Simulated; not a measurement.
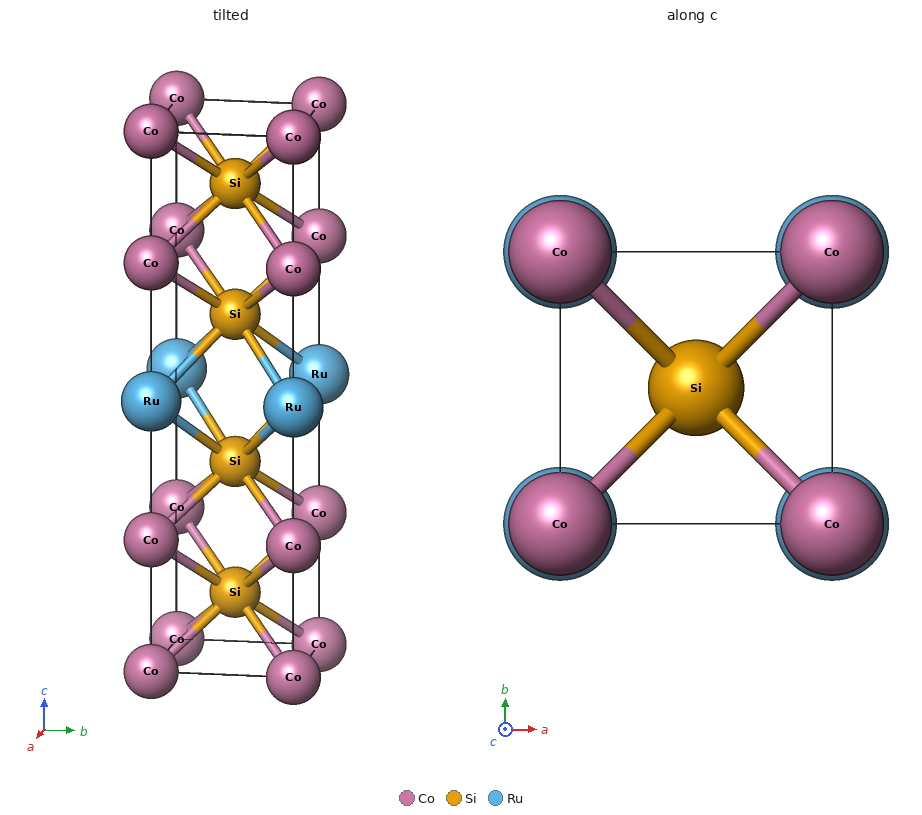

The figure gives a ball-and-stick picture of the atoms, viewed slightly off an axis and along the c axis. The frame is the conventional unit cell; atoms at its boundary are shown with their periodic copies. Cell: a = 2.86 Å, b = 2.86 Å, c = 11.00 Å, α = 90.00°, β = 90.00°, γ = 90.00°.

Its origin is a structure type filled with these elements by a generator (whether the compound takes this form wasn't checked). Earlier steps of the study may have refined or changed the cell and positions. It went into a calculation with the program.

Q: Describe the crystal.

A: Chemical formula Co3Si4Ru. Its lattice is primitive tetragonal, its space group P4/mmm (No. 123). With Z = 1, the cell contains 3 Co, 4 Si, 1 Ru. About every Co there are eight Si in a cubic arrangement at about 2.4 Å. The neighbours of Ru are eight Si in a cubic arrangement at about 2.5 Å. Si takes two kinds of site: 2h with eight Co in a cubic arrangement at about 2.4 Å; 2h with four Co and four Ru in a cubic arrangement (about 2.4 Å to Co, 2.5 Å to Ru). Not all metal-metal contacts are counted. The bonds build a three-dimensional framework.

The calculation: DFT PBE, scalar-relativistic, plane waves, PAW, with plane waves up to 420 eV, the zone sampled with 14×14×4 points, Gaussian smearing of 0.1 eV, collinear spins.

Q: Which atoms carry magnetic moments in this run, and how do they order?

A: The state reached is ferromagnetic. Sizes: Co 0.3 to 0.5 μB; net moment 1.1 μB in the run's cell of 8 atoms.

Q: Is the electronic structure metallic or gapped?

A: A metal: bands cross the Fermi level.

Q: What are the atomic charges by Bader's partition?

A: Co -0.38 e; Si +0.37 to +0.56 e; Ru -0.73 e.

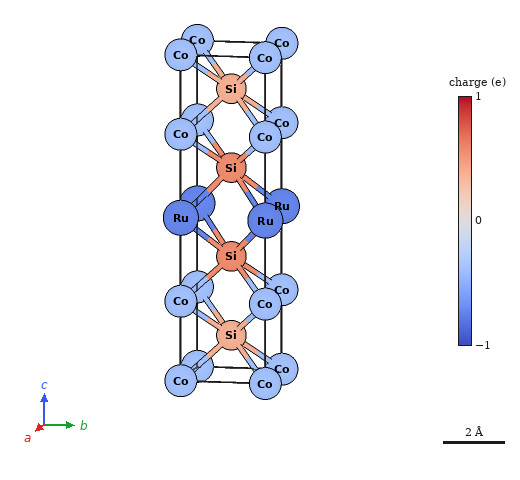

The atoms coloured by those charges. The run's cell of 8 atoms is drawn.

Q: Is this the optimised geometry for these settings?

A: Yes. The largest force is 0.01 eV/Å. The pressure is 0.0 GPa, close to zero.
